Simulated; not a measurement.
# Charge state +1 of Rb_B in BP (F-43m), part 2 of 2

Aim: the structure, spin and electronic states of Rb_B in BP (F-43m) with charge +1. The model is a cell of 54 host atoms with 1 B taken out and 1 Rb put in.

Plane-wave PAW DFT, r2SCAN; relaxation and single points of a defect supercell at fixed charge in a uniform background.

So far: The starting structure; Relaxing the atoms, r2SCAN.

### 2. Relaxing the atoms, r2SCAN (continued)

Level of this step: plane-wave PAW DFT, r2SCAN; relaxation of all atoms of a defect supercell at fixed charge in a uniform background; PAW set soft_1.

Step by step:

```
step  energy less that of the first step (eV)  largest force component (eV/Å)
   1                                   0.0000                          9.5765
   2                                  -9.4885                          6.4046
   3                                 -14.2259                          3.4565
   4                                 -16.7158                          1.6335
   5                                 -17.5430                          0.3086
   6                                 -17.5769                          0.2696
   7                                 -17.5946                          0.1092
   8                                 -17.5959                          0.0980
   9                                 -17.5975                          0.0190
  10                                 -17.5975                          0.0190
  11                                 -17.5976                          0.0074
```

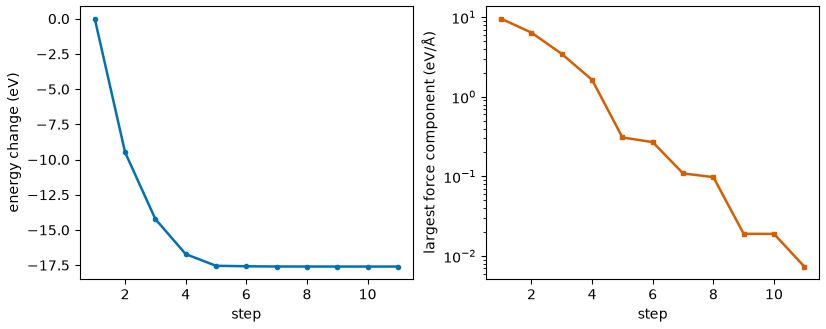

Energy and largest force along the relaxation.

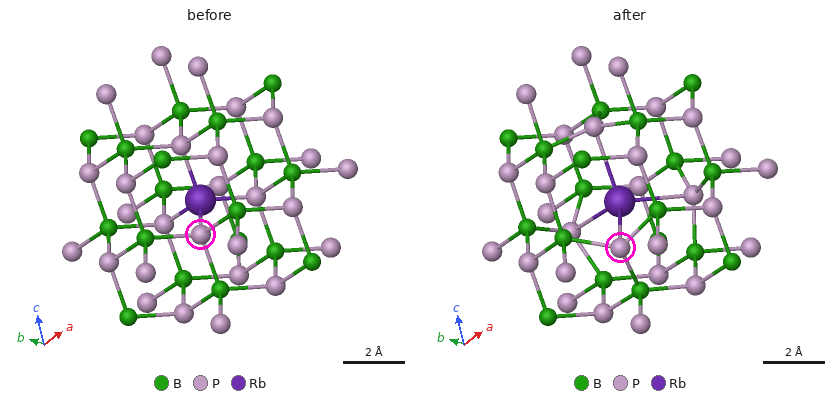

Before and after: the atoms that start within 5 Å of the centre. P22, which moves most, is ringed if it is among them.

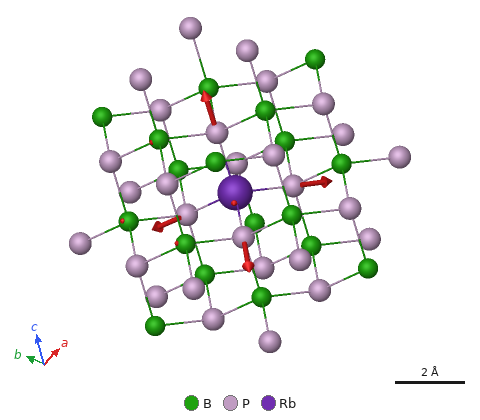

Displacements in the relaxation from the typed sites near the centre, exaggerated, the mean shift taken out; the longest in the cell stands for 0.76 Å.

The atoms that moved most (Å, from the sites as typed, ahead of the random displacement, the mean shift of all atoms taken out):

```csv
atom,dx,dy,dz,length
P22,-0.430,-0.443,-0.444,0.761
P28,0.395,-0.382,0.383,0.670
P24,0.392,0.381,-0.380,0.666
P40,-0.355,0.368,0.367,0.629
Rb47,-0.036,-0.057,-0.053,0.086
B29,0.044,-0.026,-0.026,0.057
B35,0.023,-0.018,-0.037,0.047
B25,0.023,-0.036,-0.018,0.047
```

The largest force component ends at 0.0074 eV/Å, within the tolerance of 0.02 eV/Å. The energy fell by 17.60 eV, counted from the randomly displaced start.

Neighbours of Rb47 at the end:

| atom | distance (Å) |
| --- | --- |
| P40 | 2.637 |
| P22 | 2.641 |
| P28 | 2.654 |
| P24 | 2.655 |
| B29 | 3.168 |
| B45 | 3.172 |
| B41 | 3.176 |
| B35 | 3.223 |
| B25 | 3.226 |
| B51 | 3.231 |
| B37 | 3.237 |
| B9 | 3.242 |
| B5 | 3.246 |

### 3. Single point

This run also reports how far each state near the gap is spread, and the spin density at the nuclei.

qp1_M1.point/input.yaml reads:

```yaml
crystal:
  checkpoint: "../qp1_M1.relax.run"
  host: checkpoint
total_charge: 1
basis:
  ecutwfc: 500
  xc_grid: 2
hamiltonian:
  xc: r2scan
  pseudopotentials: { kind: paw, paw: { folder: soft_1 } }
kpoints:
  mp_grid: { grid: [2, 2, 2], shift: [0.5, 0.5, 0.5] }
magnetization:
  spin_polarized: true
  initial_magnetization: 1
  spin_locking: { lock_magnetization: hard }
scf:
  occupations: { method: fixed }
  max_iter: 60
output:
  forces: true
  eigenvalues: true
  charged_corrections:
    epsilon: 9.31
    static_epsilon: 9.42
    defect_position: [0.666667, 0.333333, 0.666667]
  eigenstates: { localisation: true }
  populations: true
  efg: {}
checkpoint:
  read: "../qp1_M1.relax.run"
  write: "../qp1_M1.point.run"
  compress: false
  write_wavefunctions: false
  write_every: 100000
```

Started as:

```console
$ dft run input.yaml --threads 4 --pin off --max-ram 7536MiB --backend cpu --events-out ev --progress --plain --runs-dir out
```

Numbers of over 12 decimals in the logs are rounded to 6 here.

Log:

```text
[...]
crystal.checkpoint: the structure is that of <dir>, a `relax` run, at its step 11: its result, under r2scan at a charge of 1 e; 54 atoms read, 0 with a starting moment; crystal.structure_sha256 for this input is
Rb: output.efg is read without spin–orbit coupling, which moves field gradients at and beside such atoms by some per cent and up to a factor of two; PAW files take it under magnetization.noncollinear and magnetization.spin_orbit
[...]
Crystal: 54 atoms, lattice volume = 630.129 Å³
Basis set: ecut = 500 eV, 16049 PW (Γ), exchange–correlation on 144×144×144 points (8 copies of the dense FFT grid, shifted against one another)
Bands: 165, of which v1, the nominal top of the filled ones, is band 111 counted from 1 (110 counted from 0)
Symmetry: 1 space group operations
[...]
k-points: 4 of 8 (time reversal used)
[...]
Stability of the state it starts from, as read at its close in the collinear treatment: not read, because the mixer in use, unlike msr1, does not test its closes by its own steps (another_mixer); its run was given moments
Starting moments: Σ|m| = 1 μB on 54 of 54 sites; this step starts from the density that it was given
[...]
SCF iter   1: F=—  HF=-27871.822317 eV  |F-HF|=—  |Δ(HF+E_count)|=         —  Δρ=4.33e-7 (↑4.27e-7 ↓4.33e-7)  dr2=3.94e-9  dr2_τ=2.44e-11  dr2_m=8.81e-12  M=1.000 μB ∫|m|=1.640 μB  β_m=1.20  ethr=5.66e-12  ⟨swp⟩=3.4  Hψ=3108  notcnv=0
[...]
SCF iter   2: F=-27871.822317 eV  HF=-27871.822317 eV  |F-HF|=9.20e-10  |Δ(HF+E_count)|=  7.86e-10  Δρ=3.30e-7 (↑3.27e-7 ↓3.30e-7)  dr2=2.30e-9  dr2_τ=1.36e-11  dr2_m=9.56e-13  M=1.000 μB ∫|m|=1.640 μB  ethr=1.78e-12  ⟨swp⟩=2.0  Hψ=1885  notcnv=0
SCF 1 converged in 2 iterations: F = -27871.822317 eV  dr2 = 2.30e-9
[...]
this state was not tested for a lower state beside it, because the mixer in use, unlike msr1, does not test its closes by its own steps (another_mixer; see scf.mixing.algorithm and scf.lower_state_search)
SCF converged after 2 iterations
Magnetization: 1.0000 μB (111.0000 up, 110.0000 down)
Absolute magnetization: 1.6444 μB (∫|ρ↑−ρ↓|, with the PAW one-centre terms)
[...]
Per-site moments (μB) at R_I (Å): [(0.000389154, 0.807262), (0.00385633, 0.808372), (0.000608068, 0.807204), [... 51 left out ...]
Free energy (F): -27871.822317 eV
[...]
Internal energy: -27871.822317 eV  (E = F + TS)
E sigma→0 (E₀):  -27871.822317 eV
Fermi energy:    10.270545 (↑ 10.294202, ↓ 9.950815) eV
[...]
--- Forces (eV/Å), atoms counted from 1 ---
  atom   1  B     -0.00039071     0.00065044     0.00094540
  atom   2  P     -0.00007331     0.00018806    -0.00206427
  [... 2 atoms left out ...]
  atom   5  B     -0.00542784     0.00360665     0.00057317
  [... 3 atoms left out ...]
  atom   9  B     -0.00143904    -0.00113040    -0.00013931
  [... 1 atom left out ...]
  atom  11  B      0.00511318    -0.00256675    -0.00263857
  [... 10 atoms left out ...]
  atom  22  P      0.00057637    -0.00118858     0.00192441
  [... 1 atom left out ...]
  atom  24  P     -0.00178782     0.00001803     0.00336622
  [... 3 atoms left out ...]
  atom  28  P     -0.00225980     0.00124865     0.00130574
  [... 11 atoms left out ...]
  atom  40  P      0.00728447    -0.00249907     0.00270078
  [... 2 atoms left out ...]
  atom  43  B     -0.00171198    -0.00285187     0.00321465
  [... 3 atoms left out ...]
  atom  47  Rb    -0.00323336     0.00476886     0.00025184
  [... 5 atoms left out ...]
  atom  53  B      0.00116531     0.00009515     0.00143777
  [... 1 atom left out ...]
  max |Σ_I F_I| component: 1.20e-3 eV/Å
--- PAW observables at the nuclei: V_zz in 10²¹ V/m², potentials from the cell's mean, atoms counted from 1 ---
  [... 8 lines on atoms farther from the defect left out ...]
  atom   5  B  V_zz =    +0.212293   η = 0.7785   by run symmetry: allowed
            electrostatic potential = -326.248026 V   contact ρ = 485.170999 e/Å³   contact ρ_s (e/Å³): all electrons +0.060980, valence +0.072534
  [... 6 lines on atoms farther from the defect left out ...]
  atom   9  B  V_zz =    +0.210265   η = 0.7642   by run symmetry: allowed
[...]
atom  11  B  V_zz =    +0.281102   η = 0.5705   by run symmetry: allowed
[...]
atom  22  P  V_zz =    -2.296514   η = 0.1509   by run symmetry: allowed
[...]
atom  24  P  V_zz =    -0.738495   η = 0.7323   by run symmetry: allowed
[...]
atom  28  P  V_zz =    -0.741344   η = 0.7479   by run symmetry: allowed
[...]
atom  40  P  V_zz =    +2.590047   η = 0.0654   by run symmetry: allowed
[...]
atom  43  B  V_zz =    +0.238768   η = 0.4205   by run symmetry: allowed
[...]
atom  47  Rb V_zz =    +1.771984   η = 0.0216   by run symmetry: allowed
[...]
atom  53  B  V_zz =    +0.239656   η = 0.4241   by run symmetry: allowed
[...]
--- Charged-cell corrections in eV (Makov–Payne, q = +1.000 e, ε = 9.310 of the electrons, 9.420 with the ions) ---
[...]
E_corr1          = +0.260537  (monopole, q²α_M/2εL)
  F Makov-Payne    = n/a  (the rows are of the electrons' constant alone; dft place-levels tells what screens the charge)
[...]
--- Band table (eV; the first three rows and the last of 8) ---
[...]
[... further k-points left out ...]
--- Löwdin populations: 54 sites ---
  site symbol       q [e]    m [muB]
     0      B      3.6351     0.0010
     1      P      4.2410     0.0026
  [... 2 atoms left out ...]
     4      B      3.6609     0.0403
  [... 3 atoms left out ...]
     8      B      3.6611     0.0403
  [... 1 atom left out ...]
    10      B      3.6742     0.0167
  [... 10 atoms left out ...]
    21      P      4.5316     0.1423
  [... 1 atom left out ...]
    23      P      4.5097     0.2891
  [... 3 atoms left out ...]
    27      P      4.5090     0.2864
  [... 11 atoms left out ...]
    39      P      4.4499    -0.1900
  [... 2 atoms left out ...]
    42      B      3.6743     0.0307
  [... 3 atoms left out ...]
    46     Rb      8.0686     0.0115
  [... 5 atoms left out ...]
    52      B      3.6745     0.0311
  [... 1 atom left out ...]
  spilling = 0.009403 (of n_electrons = 221.000000)
```

It took 55 s on 4 threads of Arm Neoverse V1, shared host; peak memory 3 GiB; 3.5 min of CPU time.

States next to the filling edge at the first k-point, on the run's own zero (eigenstates.tsv). The participation number counts the atoms that a state is spread over, of 54; bands count from 0.

| spin | band | energy (eV) | occupation | participation | largest share on | share |
| --- | --- | --- | --- | --- | --- | --- |
| down | 104 | 8.370 | 1.00 | 42.1 | B29 | 0.05 |
| down | 105 | 8.397 | 1.00 | 42.1 | B41 | 0.04 |
| down | 106 | 8.563 | 1.00 | 22.3 | P40 | 0.12 |
| down | 107 | 8.957 | 1.00 | 45.8 | P24 | 0.03 |
| down | 108 | 8.970 | 1.00 | 45.9 | P48 | 0.03 |
| down | 109 | 9.938 | 1.00 | 13.3 | P22 | 0.23 |
| down | 110 | 10.247 | 0.00 | 25.5 | P40 | 0.11 |
| down | 111 | 10.402 | 0.00 | 20.2 | P24 | 0.13 |
| down | 112 | 11.449 | 0.00 | 49.0 | P40 | 0.04 |
| down | 113 | 11.469 | 0.00 | 49.4 | P24 | 0.03 |
| down | 114 | 11.630 | 0.00 | 48.8 | P14 | 0.04 |
| up | 105 | 8.364 | 1.00 | 43.6 | B29 | 0.04 |
| up | 106 | 8.403 | 1.00 | 32.9 | P24 | 0.08 |
| up | 107 | 8.894 | 1.00 | 44.4 | P24 | 0.04 |
| up | 108 | 8.939 | 1.00 | 44.3 | P40 | 0.05 |
| up | 109 | 9.691 | 1.00 | 13.3 | P22 | 0.23 |
| up | 110 | 9.969 | 1.00 | 21.3 | P24 | 0.12 |
| up | 111 | 10.263 | 0.00 | 17.3 | P40 | 0.19 |
| up | 112 | 11.441 | 0.00 | 49.1 | P40 | 0.04 |
| up | 113 | 11.442 | 0.00 | 49.6 | P24 | 0.03 |
| up | 114 | 11.600 | 0.00 | 49.2 | P14 | 0.03 |
| up | 115 | 11.807 | 0.00 | 44.4 | P48 | 0.03 |

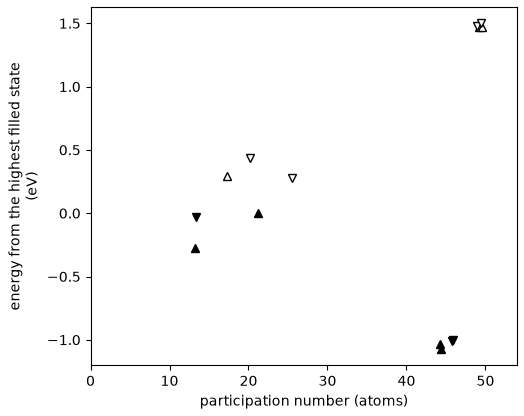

States next to the filling edge at the first k-point: energy against spread. Filled marks are occupied, open marks empty; triangles up and down are the spins.

Valence electrons by atom (Löwdin), nearest atoms first, with the excess over far atoms of the same element, which can also hold differences between inequivalent host sites (the log counts sites from 0):

| atom | distance from the centre (Å) | electrons | excess |
| --- | --- | --- | --- |
| Rb47 | 0.09 | 8.069 | - |
| P40 | 2.59 | 4.450 | 0.195 |
| P24 | 2.63 | 4.510 | 0.255 |
| P28 | 2.63 | 4.509 | 0.254 |
| P22 | 2.73 | 4.532 | 0.276 |
| B11 | 3.22 | 3.674 | 0.043 |
| B9 | 3.23 | 3.661 | 0.030 |
| B5 | 3.23 | 3.661 | 0.029 |

The largest moments in the atoms' spheres: P24 0.09, P28 0.09, P40 -0.06, P22 0.04, B41 0.03, B45 0.03 μB.

Contact couplings A = (2/3) μ0 ge μB gN μN ρs / (2S h), for each element's most abundant magnetic isotope:

```
atom  isotope  distance from the centre (Å)  contact spin density (e/Å³)  A (MHz)
 P28      31P                          2.63                         1.18    317.2
 P24      31P                          2.63                         1.18    316.8
 P40      31P                          2.59                       -0.730   -196.0
 P22      31P                          2.73                        0.708    189.9
 P32      31P                          4.94                        0.294     78.9
 P20      31P                          4.94                        0.182     48.7
 P34      31P                          4.94                        0.181     48.6
  P4      31P                          4.94                        0.163     43.6
  P2      31P                          4.94                        0.151     40.4
 P16      31P                          4.94                        0.149     39.9
```

From the caveats of place-levels on the r2SCAN run of this state at a 2×2×2 shifted mesh, each cut to its opening words:

- charge +1 (1 μB): it parts from the run at its places by a charge that spreads by about 1.7 Å along one vector (1.4 Å or more is wide), by its potential at epsilon 9.31, taken [...]
- charge +1 (1 μB): its alignment with the host at atomic sites is doubtful: the mean over the far sites moves by -0.1599 eV from their farther parts to their nearer, more than [...]
- charge +1 (1 μB): filled levels lie above empty ones at the fixed electron count
- charge +1 (1 μB): flagged: stability check not made

### 4. Results

```json
{"charge": "+1", "total moment": "1.00 μB, locked in the input", "energy gained in the first finished relaxation of this state as set up": "17.60 eV, from the randomly displaced start", "largest displacement from the ideal sites": "0.76 Å", "neighbours of Rb47": "P 2.64, P 2.64, P 2.65, P 2.66, B 3.17, B 3.17, B 3.18, B 3.22, B 3.23, B 3.23 Å", "move of Rb47 off its site": "0.09 Å", "states at the filling edge": "highest filled above lowest empty"}
```

At charge +1 the cell relaxes by 17.60 eV from its start (a figure that depends in part on that start) in its first finished relaxation; after the last one (r2SCAN) atoms stand up to 0.76 Å from the ideal sites. place-levels (r2SCAN) holds charge +1 at 1 μB (lowest) and 3 μB (0.20 eV over the lowest), and puts (+1/0) at 0.60 eV above the valence top, with a gap of 1.41 eV. The energy fell by 17.598 eV from the randomly displaced start; against the sites as typed, P22 ends farthest off, by 0.76 Å, once the mean shift is taken out. Against a neutral run at the same places, place-levels reads the difference in charge as wide (1.68 Å where it is widest against the cell, wide from 1.36 Å); the carrier so read can be that of either run. Under r2SCAN at a 2×2×2 shifted mesh, the highest filled level lies above the lowest empty one, over k-points or spin channels, which fixed occupations don't describe. Under r2SCAN the spin or a carrier reads as spread out; as far as it is, those hyperfine couplings shrink as the cell grows and aren't those of a centre alone. What this leaves open: r2SCAN makes the gap too small and tends to spread out bound carriers.

[Logs are printed without paths, hosts, clocks, repeated set-up lines and the standing remarks that a program may print on its own settings, such as how far it seeks lower states.]

[Hosts, paths, dates, database ids (printed as entryN), source tags and the programs' standing remarks are cut or masked in the printed files.]

[A defect's name tells the site on which it was built; relaxed atoms can leave that site.]

[For some hosts the program warned that the k-mesh of the response run may be too coarse for force constants and the static dielectric constant; such warnings are not shown here.]
